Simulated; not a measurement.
# Heat capacity of HfSiO₄ from its phonons

Hafnon (HfSiO₄, space group I4₁/amd, No. 141), a = 6.524 Å and c = 5.923 Å. The phonons behind the curve were computed with LDA by finite displacements in a 2 × 2 × 2 supercell (a plane-wave cutoff of 420 eV and 6 × 6 × 6 k-points for the unit cell), at the computed lattice constants.

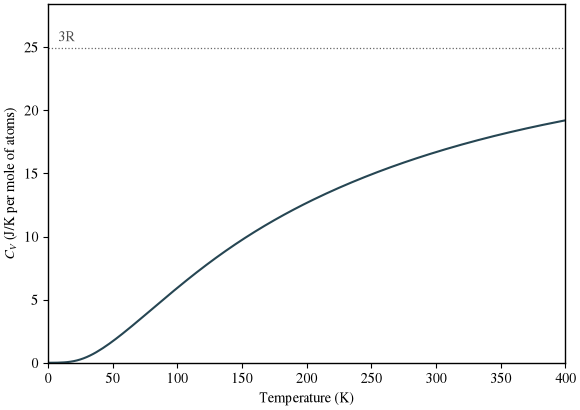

At 300 K the heat capacity is 16.7 J/K per mole of atoms, 67 % of the classical 3R = 24.9. It passes half of the classical value at 196 K. The highest phonon frequency is 1122 cm⁻¹, which corresponds to 1614 K: far below that temperature the stiffest modes are hardly excited. All of this is harmonic, at constant volume.

The run (finite-displacement phonons and thermal conductivity, LDA, HfSiO4, 12 atoms in the unit cell, k-mesh 6×6×6, cutoff 420 eV, supercell 2×2×2, third-order supercell 2×2×2, dense mesh 11×11×11) took 35 min on 1 × NVIDIA GB200 (shared by up to 2 runs) with 18 threads of Arm Neoverse V2, shared host.
